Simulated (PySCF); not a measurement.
# pentanal (C₅H₁₀O): electronic excitations at several levels of theory

Aim: compute the electronic excitations of pentanal (C₅H₁₀O) (`CCCCC=O`) at several levels, and see how far they spread and what each costs.

Programs: PySCF 2.14.0, with density-fitted response routines of our own. Each step states its level of theory. These are calculated values for one molecule in the gas phase, unless marked as measured. Atoms are numbered from 0 throughout.

**Measured values to compare with.**

Muller, Mokrushina, Arlt, J. Chem. Eng. Data 57 (2012) 1231, supporting information reports: dipole moment (phase not stated) 2.57 D.

How close the calculation comes is told below.

## 1. Starting geometry

16 atoms, charge 0, multiplicity 1; geometry from: MMFF94s. The atoms were then displaced at random by about 0.03 Å, so the start is not that level's minimum.

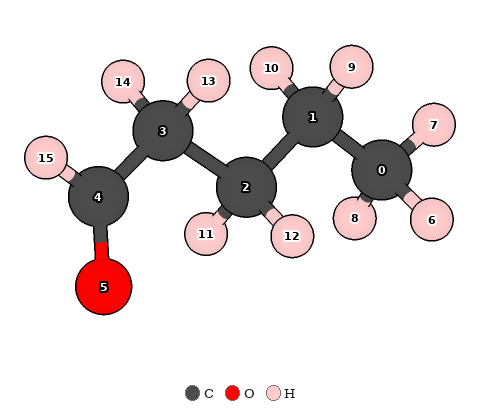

The starting geometry (carbon dark grey, oxygen red, hydrogen pink), atoms numbered.

## 2. Optimising the geometry at PBE0-D3(BJ)/def2-SVP

The job: settings as JSON, then the geometry in Å.

```
{"job": {"xc": "PBE0", "basis": "def2-SVP", "d3": "d3bj", "grid": 1, "shake": 0.03, "kind": "geom"}, "charge": 0, "multiplicity": 1}
C     -2.301640     0.190840    -0.175360
C     -1.124910    -0.299910     0.461200
C      0.094580     0.188170    -0.270640
C      1.511410    -0.355780     0.405300
C      2.669950     0.075620    -0.297650
O      2.706470     0.848790    -1.251210
H     -2.340030     1.355880    -0.161240
H     -3.207730    -0.073160     0.322430
H     -2.439030    -0.035910    -1.174450
H     -1.092270     0.017220     1.548710
H     -1.175200    -1.390470     0.480450
H      0.142440    -0.107680    -1.277960
H      0.104430     1.322420    -0.265230
H      1.417620    -0.035570     1.483350
H      1.389570    -1.489880     0.392780
H      3.609980    -0.244540     0.205000
```

Command:

```bash
> OMP_NUM_THREADS=1 python probes_run.py task.json out
```

One launch serves the whole session: the jobs run in the order shown.

What it wrote:

```text
step   0  E = -271.22566534  max force = 0.112863
step   1  E = -271.25799330  max force = 0.020185
step   2  E = -271.26082308  max force = 0.008826
step   3  E = -271.26018243  max force = 0.013543
step   4  E = -271.26113387  max force = 0.003790
step   5  E = -271.26125268  max force = 0.001340
step   6  E = -271.26127115  max force = 0.000714
step   7  E = -271.26128164  max force = 0.000405
optimisation converged
```

Run time: 51 s. Hardware: 1 thread of Arm Neoverse V1, shared host; peak memory 0.51 GiB.

Step by step: (the energy doesn't fall at every step)

```
step  energy from step 0 (eV)  largest force component (eV/Å)
   0                   0.0000                          5.8037
   1                  -0.8797                          1.0380
   2                  -0.9567                          0.4539
   3                  -0.9393                          0.6964
   4                  -0.9651                          0.1949
   5                  -0.9684                          0.0689
   6                  -0.9689                          0.0367
   7                  -0.9692                          0.0208
```

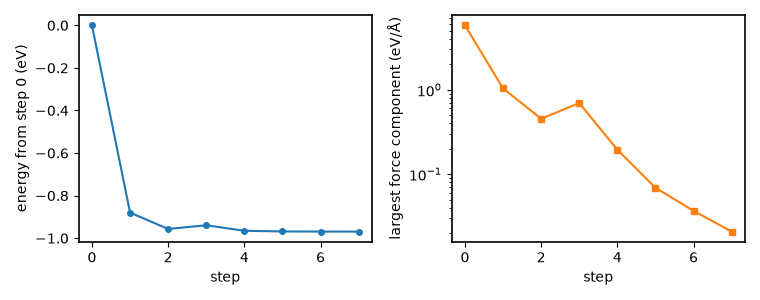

Energy and force, step by step.

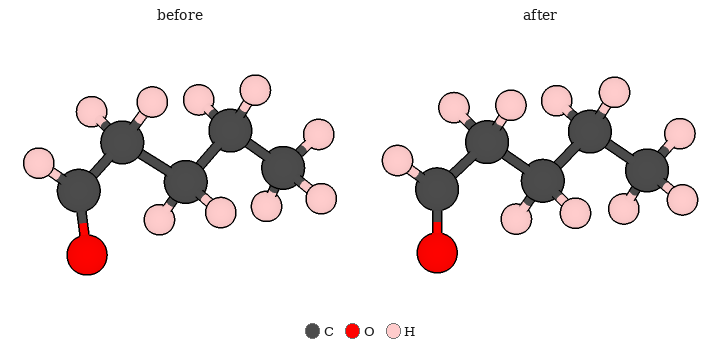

The geometry before (left) and after (right).

Distances of close pairs at the start and the end, largest changes first:

```
  bond  before (Å)  after (Å)  change (Å)
 C2–C3       1.661      1.517      -0.144
 C0–C1       1.425      1.520      +0.095
 C3–C4       1.422      1.501      +0.079
 C0–H8       1.034      1.102      +0.068
 C0–H6       1.166      1.102      -0.064
C2–H11       1.051      1.103      +0.052
 C0–H7       1.067      1.100      +0.033
C3–H14       1.141      1.108      -0.033
```

The end geometry stands in the next job.

```csv
at the end point,value
point group (found at 0.08 Å tolerance),C1
"rotational constants (GHz, main isotopes)","10.446, 1.466, 1.328"
dipole moment (D),2.55
```

## 3. Ultraviolet spectrum: LDA/def2-SVPD

The job: settings as JSON, then the geometry in Å.

```
{"job": {"kind": "uv", "xc": "LDA", "basis": "def2-SVPD", "ip": true}, "charge": 0, "multiplicity": 1}
C     -2.388250     0.252849    -0.200988
C     -1.123306    -0.274471     0.455484
C      0.150518     0.186376    -0.239456
C      1.417063    -0.303417     0.437668
C      2.689961     0.068603    -0.266474
O      2.751386     0.657040    -1.312728
H     -2.412940     1.354314    -0.193542
H     -3.292503    -0.104533     0.314359
H     -2.454699    -0.069181    -1.252417
H     -1.096216     0.038387     1.514711
H     -1.147831    -1.378865     0.472827
H      0.152064    -0.152177    -1.289067
H      0.172311     1.288302    -0.292221
H      1.497774     0.062780     1.478744
H      1.422833    -1.406574     0.537490
H      3.627475    -0.253390     0.261092
```

Method: TDDFT LDA/def2-SVPD, vertical, gas phase, core orbitals frozen in the response.

What it wrote:

```text
coarse grid: 12720 points
cycle   1  E = -268.9385684115  dE =  3.803e-01  |g| = 8.952e-01  |ddm| = 5.307e+00
cycle   2  E = -267.7579321286  dE =  1.181e+00  |g| = 2.435e+00  |ddm| = 7.472e+00
cycle   3  E = -269.0860713737  dE = -1.328e+00  |g| = 4.030e-01  |ddm| = 7.001e+00
cycle   4  E = -269.1219936268  dE = -3.592e-02  |g| = 1.431e-01  |ddm| = 5.911e-01
cycle   5  E = -269.1264113782  dE = -4.418e-03  |g| = 2.713e-02  |ddm| = 2.143e-01
cycle   6  E = -269.1265897150  dE = -1.783e-04  |g| = 1.026e-02  |ddm| = 6.799e-02
cycle   7  E = -269.1266149552  dE = -2.524e-05  |g| = 2.085e-03  |ddm| = 1.371e-02
cycle   8  E = -269.1266158401  dE = -8.848e-07  |g| = 5.184e-04  |ddm| = 3.555e-03
final grid: 120968 points
cycle   9  E = -269.2004594536  dE = -5.965e-05  |g| = 3.932e-03  |ddm| = 1.343e-01
cycle  10  E = -269.2004527323  dE =  6.721e-06  |g| = 6.364e-03  |ddm| = 1.187e-02
cycle  11  E = -269.2004635362  dE = -1.080e-05  |g| = 3.904e-04  |ddm| = 7.858e-03
cycle  12  E = -269.2004635524  dE = -1.620e-08  |g| = 3.478e-04  |ddm| = 1.133e-03
cycle  13  E = -269.2004635726  dE = -2.014e-08  |g| = 1.394e-04  |ddm| = 4.158e-04
cycle  14  E = -269.2004635765  dE = -3.968e-09  |g| = 2.982e-05  |ddm| = 1.756e-04
cycle  15  E = -269.2004635767  dE = -2.011e-10  |g| = 4.669e-06  |ddm| = 4.290e-05
converged SCF energy = -269.2004635767

Static polarisability (au): isotropic 69.851, principal 56.322 70.427 82.805

Singlet excitations
state   eV       nm        f      main configurations
  1   4.1333    300.0   0.00023   H->L 1.00
  2   5.6939    217.7   0.00094   H-1->L 0.99
  3   5.8735    211.1   0.00604   H->L+1 0.99
  4   6.0735    204.1   0.00023   H-2->L 1.00
  5   6.3322    195.8   0.02422   H->L+2 0.98
  6   6.4170    193.2   0.00041   H-3->L 0.98
  7   6.7257    184.3   0.04028   H-4->L 0.84, H-6->L 0.10
  8   6.8136    182.0   0.00057   H->L+3 0.98
  9   6.9428    178.6   0.00585   H->L+4 0.97
 10   7.0249    176.5   0.08790   H->L+5 0.96

Triplet excitations (Tamm-Dancoff, eV): 3.6003 5.6450 5.8105 6.0322
Vertical ionisation energy (delta-SCF) = 9.5608 eV
Vertical electron affinity (delta-SCF) = -1.2396 eV
```

Wall time 81 s (1 thread of Arm Neoverse V1, shared host); peak memory 0.59 GiB.

Frontier orbitals and where they lie:

| orbital | eV | atoms |
| --- | --- | --- |
| HOMO−3 | -8.54 | C0 22 %, C2 19 %, C3 17 % |
| HOMO−2 | -8.20 | C1 25 %, C2 20 %, C0 17 % |
| HOMO−1 | -7.81 | C1 24 %, C2 18 %, H9 10 % |
| HOMO | -6.00 | O5 61 %, C4 16 %, C3 10 % |
| LUMO | -2.15 | C4 43 %, O5 37 %, C3 8 % |
| LUMO+1 | -0.16 | C3 15 %, C1 13 %, C4 9 % |
| LUMO+2 | 0.29 | C0 17 %, H15 9 %, C4 8 % |

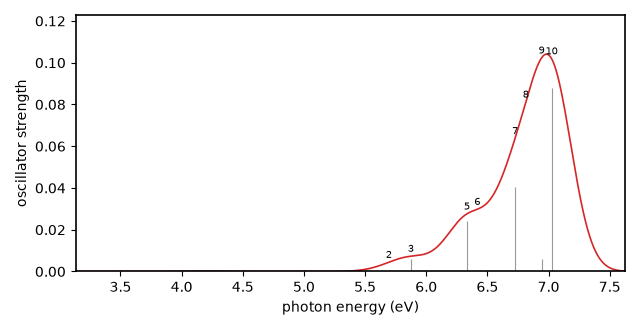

Absorption spectrum from the 10 singlet states computed; above the last one it falls off for lack of states. Lines are broadened to a width of 0.40 eV (Gaussian).

Ground-state properties from the same run:

| property | computed | measured |
| --- | --- | --- |
| dipole moment (D) | 2.78 | 2.57 |
| polarisability (Å³) | 10.35 | – |
| HOMO–LUMO gap (eV) | 3.85 | – |
| −ε(HOMO) (eV) | 6.00 | – |

Measured: unstated (gas or solution; conformer average); Muller, Mokrushina, Arlt, J. Chem. Eng. Data 57 (2012) 1231, supporting information.

## 4. Excited states and response: PBE/def2-SVPD

Same as in step 3 but for these lines:

```diff
@@ -1,2 +1,2 @@
-{"job": {"kind": "uv", "xc": "LDA", "basis": "def2-SVPD", "ip": true}, "charge": 0, "multiplicity": 1}
+{"job": {"kind": "uv", "xc": "PBE", "basis": "def2-SVPD", "ip": true}, "charge": 0, "multiplicity": 1}
 C     -2.388250     0.252849    -0.200988
```

With the program's defaults for keys left out, this is: TDDFT PBE/def2-SVPD, vertical, gas phase, core orbitals frozen in the response.

What it wrote:

```text
coarse grid: 12720 points
cycle   1  E = -270.9938407309  dE =  3.811e-01  |g| = 8.764e-01  |ddm| = 5.226e+00
cycle   2  E = -269.8196858768  dE =  1.174e+00  |g| = 2.420e+00  |ddm| = 9.234e+00
cycle   3  E = -271.1364766370  dE = -1.317e+00  |g| = 3.729e-01  |ddm| = 8.800e+00
cycle   4  E = -271.1671834265  dE = -3.071e-02  |g| = 1.465e-01  |ddm| = 5.885e-01
cycle   5  E = -271.1719454439  dE = -4.762e-03  |g| = 2.564e-02  |ddm| = 2.054e-01
cycle   6  E = -271.1721077750  dE = -1.623e-04  |g| = 9.369e-03  |ddm| = 6.436e-02
cycle   7  E = -271.1721286306  dE = -2.086e-05  |g| = 2.110e-03  |ddm| = 1.282e-02
cycle   8  E = -271.1721295627  dE = -9.320e-07  |g| = 4.530e-04  |ddm| = 3.419e-03
final grid: 120968 points
cycle   9  E = -271.2348639982  dE = -1.144e-05  |g| = 1.876e-02  |ddm| = 1.432e-01
cycle  10  E = -271.2344645780  dE =  3.994e-04  |g| = 4.754e-02  |ddm| = 6.379e-02
cycle  11  E = -271.2349287965  dE = -4.642e-04  |g| = 7.875e-03  |ddm| = 4.933e-02
cycle  12  E = -271.2349429856  dE = -1.419e-05  |g| = 5.140e-04  |ddm| = 8.376e-03
cycle  13  E = -271.2349430505  dE = -6.495e-08  |g| = 1.915e-04  |ddm| = 1.272e-03
cycle  14  E = -271.2349430596  dE = -9.093e-09  |g| = 2.619e-05  |ddm| = 2.969e-04
cycle  15  E = -271.2349430598  dE = -1.457e-10  |g| = 9.762e-06  |ddm| = 5.443e-05
converged SCF energy = -271.2349430598

Static polarisability (au): isotropic 68.780, principal 55.450 69.417 81.475

Singlet excitations
state   eV       nm        f      main configurations
  1   4.2162    294.1   0.00019   H->L 1.00
  2   5.8517    211.9   0.00617   H->L+1 0.98
  3   5.9544    208.2   0.00168   H-1->L 0.98
  4   6.2642    197.9   0.00022   H-2->L 0.99
  5   6.2813    197.4   0.02171   H->L+2 0.98
  6   6.5491    189.3   0.00045   H-3->L 0.99
  7   6.7308    184.2   0.00199   H->L+3 1.00
  8   6.9005    179.7   0.00515   H->L+4 0.97
  9   6.9402    178.6   0.02826   H-4->L 0.77, H-6->L 0.10
 10   6.9914    177.3   0.09359   H->L+5 0.89

Triplet excitations (Tamm-Dancoff, eV): 3.5976 5.7659 5.8990 6.1034
Vertical ionisation energy (delta-SCF) = 9.3697 eV
Vertical electron affinity (delta-SCF) = -1.4043 eV
```

Wall time 2.2 min (1 thread of Arm Neoverse V1, shared host); peak memory 0.61 GiB.

This run: HOMO -5.88 eV, LUMO -1.90 eV; lowest singlet 4.22 eV.

## 5. Excited states and response: B3LYP/def2-SVPD

Same as in step 4 but for these lines:

```diff
@@ -1,2 +1,2 @@
-{"job": {"kind": "uv", "xc": "PBE", "basis": "def2-SVPD", "ip": true}, "charge": 0, "multiplicity": 1}
+{"job": {"kind": "uv", "xc": "B3LYP", "basis": "def2-SVPD", "ip": true}, "charge": 0, "multiplicity": 1}
 C     -2.388250     0.252849    -0.200988
```

Level: TDDFT B3LYP/def2-SVPD, vertical, gas phase, core orbitals frozen in the response.

What it wrote:

```text
coarse grid: 12720 points
cycle   1  E = -271.3869143515  dE =  4.845e-01  |g| = 8.211e-01  |ddm| = 5.242e+00
cycle   2  E = -270.8285818129  dE =  5.583e-01  |g| = 1.834e+00  |ddm| = 3.540e+00
cycle   3  E = -271.5271256214  dE = -6.985e-01  |g| = 1.862e-01  |ddm| = 2.850e+00
cycle   4  E = -271.5345620073  dE = -7.436e-03  |g| = 7.913e-02  |ddm| = 3.101e-01
cycle   5  E = -271.5360490896  dE = -1.487e-03  |g| = 1.110e-02  |ddm| = 1.083e-01
cycle   6  E = -271.5360759367  dE = -2.685e-05  |g| = 4.202e-03  |ddm| = 2.423e-02
cycle   7  E = -271.5360799798  dE = -4.043e-06  |g| = 9.471e-04  |ddm| = 6.121e-03
final grid: 120968 points
cycle   8  E = -271.5941586174  dE = -4.042e-05  |g| = 6.427e-03  |ddm| = 1.102e-01
cycle   9  E = -271.5941418045  dE =  1.681e-05  |g| = 1.109e-02  |ddm| = 1.880e-02
cycle  10  E = -271.5941676598  dE = -2.586e-05  |g| = 2.070e-03  |ddm| = 1.168e-02
cycle  11  E = -271.5941685630  dE = -9.032e-07  |g| = 1.048e-04  |ddm| = 2.151e-03
cycle  12  E = -271.5941685646  dE = -1.578e-09  |g| = 7.788e-05  |ddm| = 3.775e-04
cycle  13  E = -271.5941685661  dE = -1.542e-09  |g| = 1.297e-05  |ddm| = 1.334e-04
cycle  14  E = -271.5941685662  dE = -3.934e-11  |g| = 2.427e-06  |ddm| = 2.539e-05
converged SCF energy = -271.5941685662

Static polarisability (au): isotropic 66.514, principal 54.383 67.305 77.855

Singlet excitations
state   eV       nm        f      main configurations
  1   4.3560    284.6   0.00023   H->L 0.99
  2   6.7310    184.2   0.01675   H->L+1 0.90
  3   7.2603    170.8   0.01763   H->L+2 0.62, H-1->L 0.27
  4   7.2711    170.5   0.01958   H-1->L 0.71, H->L+2 0.24
  5   7.5319    164.6   0.00054   H-2->L 0.97
  6   7.5988    163.2   0.00057   H-3->L 0.94
  7   7.6300    162.5   0.00155   H->L+3 0.92
  8   7.8510    157.9   0.00817   H->L+5 0.90
  9   7.9246    156.5   0.08053   H->L+4 0.84
 10   8.1410    152.3   0.08285   H-4->L 0.90

Triplet excitations (Tamm-Dancoff, eV): 3.7588 6.0767 6.5950 7.1526
Vertical ionisation energy (delta-SCF) = 9.8102 eV
```

Run time: 59 s. Hardware: 1 thread of Arm Neoverse V1, shared host; peak memory 0.82 GiB.

Key values: HOMO -7.25 eV, LUMO -0.99 eV; lowest singlet 4.36 eV.

(Part 1 of 2 ends here.)
